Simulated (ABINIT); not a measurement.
# Run report: FeO, elastic calculation (part 1 of 4)

FeO (Fm-3m, 2 atoms in the cell), computed with Kohn-Sham DFT of a periodic cell, PBEsol, PseudoDojo NC SR PBEsol v0.4 stringent, spin-polarised (ABINIT 10.8.3).

The structure derives from an entry of the Crystallography Open Database.

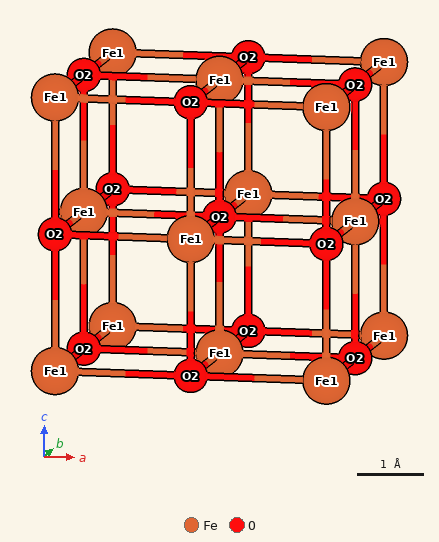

*The structure (ball-and-stick view of the cell 4 times as large as that of the calculation, set on its symmetry axes, seen slightly off an axis; atoms are numbered from 1 in the order of the input). An atom can appear more than once, as a periodic image.*

Near neighbours in the periodic cell (some may lie outside the picture): Fe has 6 O at 2.12 Å; O has 6 Fe at 2.12 Å.

## Input file
```
ndtset 2

pp_dirpath "./"
pseudos "Fe.upf, O.upf"

acell 5.6679767121 5.6679767121 5.6679767121
rprim
     0.0000000000     0.7071067812     0.7071067812
     0.7071067812     0.0000000000     0.7071067812
     0.7071067812     0.7071067812     0.0000000000
ntypat 2
znucl 26 8
natom 2
typat 1 2
chkprim 0
chksymtnons 0
tolsym 1.0e-6
xred
            0.0            0.0            0.0
            1/2            1/2            1/2

ecut 59.0
ecutsm 0.5

ngkpt 6 6 6
nshiftk 4
shiftk
     0.5000000000     0.5000000000     0.5000000000
     0.5000000000     0.0000000000     0.0000000000
     0.0000000000     0.5000000000     0.0000000000
     0.0000000000     0.0000000000     0.5000000000

ixc -116133

nband 20
occopt 3
tsmear 0.05 eV

nsppol 2
spinat
     0.0000000000     0.0000000000     3.0000000000
     0.0000000000     0.0000000000     0.0000000000

nstep 80

prteig 0
prtebands 0
prtwf 0
prtden 0
prtpot 0

kptopt1 1
tolvrs1 1.0e-15
prtwf1 1
tolwfr1 1.0e-14
nbdbuf1 4
nline1 6

rfphon2 1
rfstrs2 3
rfatpol2 1 2
rfdir2 1 1 1
getwfk2 1
kptopt2 2
nqpt2 1
qpt2 0.0 0.0 0.0
tolvrs2 1.0e-8
```

## File mrgddb.in
```
merged_DDB
FeO
2
runo_DS1_DDB
runo_DS2_DDB
```

## File anaddb.abi
```
ddb_filepath "merged_DDB"
output_file "anaddb.abo"
outdata_prefix "ana"
asr 1
chneut 0
dipdip 0
dieflag 0
enunit 0
elaflag 5
instrflag 1
eivec 1
nph1l 1
qph1l 0.0 0.0 0.0 1.0
```

Launched with:
```bash
mpirun --bind-to none -np 4 abinit run.abi > log 2>&1
mrgddb < mrgddb.in > mrgddb.log 2>&1
anaddb anaddb.abi > anaddb.log 2>&1
```

## Log
```
.Version 10.8.3 of ABINIT
 DATASET    1 : space group Fm -3 m (#225); Bravais cF (face-center cubic)
================================================================================
 Values of the parameters that define the memory need for DATASET  1.
     intxc =       0    ionmov =       0      iscf =       7    lmnmax =       6
     lnmax =       6     mgfft =      40  mpssoang =       3    mqgrid =    3001
     natom =       2  nloc_mem =       1    nspden =       2   nspinor =       1
    nsppol =       2      nsym =      48    n1xccc =    2501    ntypat =       2
    occopt =       3   xclevel =       2
       mpw =        2803          nfft =       64000          nkpt =          28
================================================================================
================================================================================

 DATASET    2 : space group Fm -3 m (#225); Bravais cF (face-center cubic)
================================================================================
 Values of the parameters that define the memory need for DATASET  2 (RF).
     intxc =       0      iscf =       7    lmnmax =       6     lnmax =       6
     mgfft =      40  mpssoang =       3    mqgrid =    3001     natom =       2
  nloc_mem =       1    nspden =       2   nspinor =       1    nsppol =       2
      nsym =      48    n1xccc =    2501    ntypat =       2    occopt =       3
   xclevel =       2
      nfft =       64000          nkpt =         432
================================================================================
================================================================================

--------------------------------------------------------------------------------
------------- Echo of variables that govern the present computation ------------
--------------------------------------------------------------------------------
 -outvars: echo values of preprocessed input variables --------
            acell      5.6679767121E+00  5.6679767121E+00  5.6679767121E+00 Bohr
              amu      5.58470000E+01  1.59994000E+01
          chkprim           0
      chksymtnons           0
             ecut      5.90000000E+01 Hartree
           ecutsm      5.00000000E-01 Hartree
           getwfk1          0
           getwfk2          1
              ixc     -116133
           jdtset        1    2
                       outvar_i_n : Printing only first  50 k-points.
           kptopt1          1
           kptopt2          2
         kptrlatt        6   -6    6     -6    6    6     -6   -6    6
          kptrlen      4.80943772E+01
            natom           2
            nband1         20
            nband2         20
           nbdbuf1          4
           nbdbuf2          2
           ndtset           2
            ngfft          40      40      40
             nkpt1         28
             nkpt2        432
            nline1          6
            nline2          4
             nqpt1          0
             nqpt2          1
           nspden           2
           nsppol           2
            nstep          80
             nsym          48
           ntypat           2
                       prtocc : prtvol=0, do not print more k-points.
                       1.000000  1.000000  1.000000  1.000000  1.000000  1.000000
                       1.000000  1.000000  1.000000  1.000000  1.000000  0.000000
                       0.000000  0.000000  0.000000  0.000000  0.000000  0.000000
                       0.000000  0.000000
                       1.000000  1.000000  1.000000  1.000000  1.000000  1.000000
                       1.000000  1.000000  1.000000  1.000000  1.000000  0.000000
                       0.000000  0.000000  0.000000  0.000000  0.000000  0.000000
                       0.000000  0.000000
                       1.000000  1.000000  1.000000  1.000000  1.000000  1.000000
                       1.000000  1.000000  1.000000  1.000000  1.000000  0.000000
                       0.000000  0.000000  0.000000  0.000000  0.000000  0.000000
                       0.000000  0.000000
                       1.000000  1.000000  1.000000  1.000000  1.000000  1.000000
                       1.000000  1.000000  1.000000  1.000000  1.000000  0.000000
                       0.000000  0.000000  0.000000  0.000000  0.000000  0.000000
                       0.000000  0.000000
                       1.000000  1.000000  1.000000  1.000000  1.000000  1.000000
                       1.000000  1.000000  1.000000  1.000000  1.000000  0.000000
                       0.000000  0.000000  0.000000  0.000000  0.000000  0.000000
                       0.000000  0.000000
                       1.000000  1.000000  1.000000  1.000000  1.000000  1.000000
                       1.000000  1.000000  1.000000  1.000000  1.000000  0.000000
                       0.000000  0.000000  0.000000  0.000000  0.000000  0.000000
                       0.000000  0.000000
                       1.000000  1.000000  1.000000  1.000000  1.000000  1.000000
                       1.000000  1.000000  1.000000  1.000000  1.000000  0.000000
                       0.000000  0.000000  0.000000  0.000000  0.000000  0.000000
                       0.000000  0.000000
                       1.000000  1.000000  1.000000  1.000000  1.000000  1.000000
                       1.000000  1.000000  1.000000  1.000000  1.000000  0.000000
                       0.000000  0.000000  0.000000  0.000000  0.000000  0.000000
                       0.000000  0.000000
                       1.000000  1.000000  1.000000  1.000000  1.000000  1.000000
                       1.000000  1.000000  1.000000  1.000000  1.000000  0.000000
                       0.000000  0.000000  0.000000  0.000000  0.000000  0.000000
                       0.000000  0.000000
                       1.000000  1.000000  1.000000  1.000000  1.000000  1.000000
                       1.000000  1.000000  1.000000  1.000000  1.000000  0.000000
                       0.000000  0.000000  0.000000  0.000000  0.000000  0.000000
                       0.000000  0.000000
                       1.000000  1.000000  1.000000  1.000000  1.000000  1.000000
                       1.000000  1.000000  1.000000  1.000000  1.000000  0.000000
                       0.000000  0.000000  0.000000  0.000000  0.000000  0.000000
                       0.000000  0.000000
                       1.000000  1.000000  1.000000  1.000000  1.000000  1.000000
                       1.000000  1.000000  1.000000  1.000000  1.000000  0.000000
                       0.000000  0.000000  0.000000  0.000000  0.000000  0.000000
                       0.000000  0.000000
                       1.000000  1.000000  1.000000  1.000000  1.000000  1.000000
                       1.000000  1.000000  1.000000  1.000000  1.000000  0.000000
                       0.000000  0.000000  0.000000  0.000000  0.000000  0.000000
                       0.000000  0.000000
                       1.000000  1.000000  1.000000  1.000000  1.000000  1.000000
                       1.000000  1.000000  1.000000  1.000000  1.000000  0.000000
                       0.000000  0.000000  0.000000  0.000000  0.000000  0.000000
                       0.000000  0.000000
                       1.000000  1.000000  1.000000  1.000000  1.000000  1.000000
                       1.000000  1.000000  1.000000  1.000000  1.000000  0.000000
                       0.000000  0.000000  0.000000  0.000000  0.000000  0.000000
                       0.000000  0.000000
                       1.000000  1.000000  1.000000  1.000000  1.000000  1.000000
                       1.000000  1.000000  1.000000  1.000000  1.000000  0.000000
                       0.000000  0.000000  0.000000  0.000000  0.000000  0.000000
                       0.000000  0.000000
                       1.000000  1.000000  1.000000  1.000000  1.000000  1.000000
                       1.000000  1.000000  1.000000  1.000000  1.000000  0.000000
                       0.000000  0.000000  0.000000  0.000000  0.000000  0.000000
                       0.000000  0.000000
                       1.000000  1.000000  1.000000  1.000000  1.000000  1.000000
                       1.000000  1.000000  1.000000  1.000000  1.000000  0.000000
                       0.000000  0.000000  0.000000  0.000000  0.000000  0.000000
                       0.000000  0.000000
                       1.000000  1.000000  1.000000  1.000000  1.000000  1.000000
                       1.000000  1.000000  1.000000  1.000000  1.000000  0.000000
                       0.000000  0.000000  0.000000  0.000000  0.000000  0.000000
                       0.000000  0.000000
                       1.000000  1.000000  1.000000  1.000000  1.000000  1.000000
                       1.000000  1.000000  1.000000  1.000000  1.000000  0.000000
                       0.000000  0.000000  0.000000  0.000000  0.000000  0.000000
                       0.000000  0.000000
                       1.000000  1.000000  1.000000  1.000000  1.000000  1.000000
                       1.000000  1.000000  1.000000  1.000000  1.000000  0.000000
                       0.000000  0.000000  0.000000  0.000000  0.000000  0.000000
                       0.000000  0.000000
                       1.000000  1.000000  1.000000  1.000000  1.000000  1.000000
                       1.000000  1.000000  1.000000  1.000000  1.000000  0.000000
                       0.000000  0.000000  0.000000  0.000000  0.000000  0.000000
                       0.000000  0.000000
                       1.000000  1.000000  1.000000  1.000000  1.000000  1.000000
                       1.000000  1.000000  1.000000  1.000000  1.000000  0.000000
                       0.000000  0.000000  0.000000  0.000000  0.000000  0.000000
                       0.000000  0.000000
                       1.000000  1.000000  1.000000  1.000000  1.000000  1.000000
                       1.000000  1.000000  1.000000  1.000000  1.000000  0.000000
                       0.000000  0.000000  0.000000  0.000000  0.000000  0.000000
                       0.000000  0.000000
                       1.000000  1.000000  1.000000  1.000000  1.000000  1.000000
                       1.000000  1.000000  1.000000  1.000000  1.000000  0.000000
                       0.000000  0.000000  0.000000  0.000000  0.000000  0.000000
                       0.000000  0.000000
                       1.000000  1.000000  1.000000  1.000000  1.000000  1.000000
                       1.000000  1.000000  1.000000  1.000000  1.000000  0.000000
                       0.000000  0.000000  0.000000  0.000000  0.000000  0.000000
                       0.000000  0.000000
                       1.000000  1.000000  1.000000  1.000000  1.000000  1.000000
                       1.000000  1.000000  1.000000  1.000000  1.000000  0.000000
                       0.000000  0.000000  0.000000  0.000000  0.000000  0.000000
                       0.000000  0.000000
                       1.000000  1.000000  1.000000  1.000000  1.000000  1.000000
                       1.000000  1.000000  1.000000  1.000000  1.000000  0.000000
                       0.000000  0.000000  0.000000  0.000000  0.000000  0.000000
                       0.000000  0.000000
                       1.000000  1.000000  1.000000  1.000000  1.000000  1.000000
                       1.000000  1.000000  1.000000  1.000000  1.000000  0.000000
                       0.000000  0.000000  0.000000  0.000000  0.000000  0.000000
                       0.000000  0.000000
                       1.000000  1.000000  1.000000  1.000000  1.000000  1.000000
                       1.000000  1.000000  1.000000  1.000000  1.000000  0.000000
                       0.000000  0.000000  0.000000  0.000000  0.000000  0.000000
                       0.000000  0.000000
                       1.000000  1.000000  1.000000  1.000000  1.000000  1.000000
                       1.000000  1.000000  1.000000  1.000000  1.000000  0.000000
                       0.000000  0.000000  0.000000  0.000000  0.000000  0.000000
                       0.000000  0.000000
                       1.000000  1.000000  1.000000  1.000000  1.000000  1.000000
                       1.000000  1.000000  1.000000  1.000000  1.000000  0.000000
                       0.000000  0.000000  0.000000  0.000000  0.000000  0.000000
                       0.000000  0.000000
                       1.000000  1.000000  1.000000  1.000000  1.000000  1.000000
                       1.000000  1.000000  1.000000  1.000000  1.000000  0.000000
                       0.000000  0.000000  0.000000  0.000000  0.000000  0.000000
                       0.000000  0.000000
                       1.000000  1.000000  1.000000  1.000000  1.000000  1.000000
                       1.000000  1.000000  1.000000  1.000000  1.000000  0.000000
                       0.000000  0.000000  0.000000  0.000000  0.000000  0.000000
                       0.000000  0.000000
                       1.000000  1.000000  1.000000  1.000000  1.000000  1.000000
                       1.000000  1.000000  1.000000  1.000000  1.000000  0.000000
                       0.000000  0.000000  0.000000  0.000000  0.000000  0.000000
                       0.000000  0.000000
                       1.000000  1.000000  1.000000  1.000000  1.000000  1.000000
                       1.000000  1.000000  1.000000  1.000000  1.000000  0.000000
                       0.000000  0.000000  0.000000  0.000000  0.000000  0.000000
                       0.000000  0.000000
                       1.000000  1.000000  1.000000  1.000000  1.000000  1.000000
                       1.000000  1.000000  1.000000  1.000000  1.000000  0.000000
                       0.000000  0.000000  0.000000  0.000000  0.000000  0.000000
                       0.000000  0.000000
                       1.000000  1.000000  1.000000  1.000000  1.000000  1.000000
                       1.000000  1.000000  1.000000  1.000000  1.000000  0.000000
                       0.000000  0.000000  0.000000  0.000000  0.000000  0.000000
                       0.000000  0.000000
                       1.000000  1.000000  1.000000  1.000000  1.000000  1.000000
                       1.000000  1.000000  1.000000  1.000000  1.000000  0.000000
                       0.000000  0.000000  0.000000  0.000000  0.000000  0.000000
                       0.000000  0.000000
                       1.000000  1.000000  1.000000  1.000000  1.000000  1.000000
                       1.000000  1.000000  1.000000  1.000000  1.000000  0.000000
                       0.000000  0.000000  0.000000  0.000000  0.000000  0.000000
                       0.000000  0.000000
                       1.000000  1.000000  1.000000  1.000000  1.000000  1.000000
                       1.000000  1.000000  1.000000  1.000000  1.000000  0.000000
                       0.000000  0.000000  0.000000  0.000000  0.000000  0.000000
                       0.000000  0.000000
                       1.000000  1.000000  1.000000  1.000000  1.000000  1.000000
                       1.000000  1.000000  1.000000  1.000000  1.000000  0.000000
                       0.000000  0.000000  0.000000  0.000000  0.000000  0.000000
                       0.000000  0.000000
                       1.000000  1.000000  1.000000  1.000000  1.000000  1.000000
                       1.000000  1.000000  1.000000  1.000000  1.000000  0.000000
                       0.000000  0.000000  0.000000  0.000000  0.000000  0.000000
                       0.000000  0.000000
                       1.000000  1.000000  1.000000  1.000000  1.000000  1.000000
                       1.000000  1.000000  1.000000  1.000000  1.000000  0.000000
                       0.000000  0.000000  0.000000  0.000000  0.000000  0.000000
                       0.000000  0.000000
                       1.000000  1.000000  1.000000  1.000000  1.000000  1.000000
                       1.000000  1.000000  1.000000  1.000000  1.000000  0.000000
                       0.000000  0.000000  0.000000  0.000000  0.000000  0.000000
                       0.000000  0.000000
                       1.000000  1.000000  1.000000  1.000000  1.000000  1.000000
                       1.000000  1.000000  1.000000  1.000000  1.000000  0.000000
                       0.000000  0.000000  0.000000  0.000000  0.000000  0.000000
                       0.000000  0.000000
                       1.000000  1.000000  1.000000  1.000000  1.000000  1.000000
                       1.000000  1.000000  1.000000  1.000000  1.000000  0.000000
                       0.000000  0.000000  0.000000  0.000000  0.000000  0.000000
                       0.000000  0.000000
                       1.000000  1.000000  1.000000  1.000000  1.000000  1.000000
                       1.000000  1.000000  1.000000  1.000000  1.000000  0.000000
                       0.000000  0.000000  0.000000  0.000000  0.000000  0.000000
                       0.000000  0.000000
                       1.000000  1.000000  1.000000  1.000000  1.000000  1.000000
                       1.000000  1.000000  1.000000  1.000000  1.000000  0.000000
                       0.000000  0.000000  0.000000  0.000000  0.000000  0.000000
                       0.000000  0.000000
                       1.000000  1.000000  1.000000  1.000000  1.000000  1.000000
                       1.000000  1.000000  1.000000  1.000000  1.000000  0.000000
                       0.000000  0.000000  0.000000  0.000000  0.000000  0.000000
                       0.000000  0.000000
                       prtocc : prtvol=0, do not print more k-points.
           occopt           3
        optdriver1          0
        optdriver2          1
           prtden           0
        prtebands           0
           prteig           0
            prtwf1          1
            prtwf2          0
           rfphon1          0
           rfphon2          1
           rfstrs1          0
           rfstrs2          3
            rprim      0.0000000000E+00  7.0710678120E-01  7.0710678120E-01
                       7.0710678120E-01  0.0000000000E+00  7.0710678120E-01
                       7.0710678120E-01  7.0710678120E-01  0.0000000000E+00
           shiftk      5.00000000E-01  5.00000000E-01  5.00000000E-01
          spgroup         225
           spinat      0.0000000000E+00  0.0000000000E+00  3.0000000000E+00
```

The PBEsol elastic-constant run behind this (2 atoms in its input) took 17 min on 4 MPI ranks of Arm Neoverse V1. The host was shared with other jobs, which can slow a run.
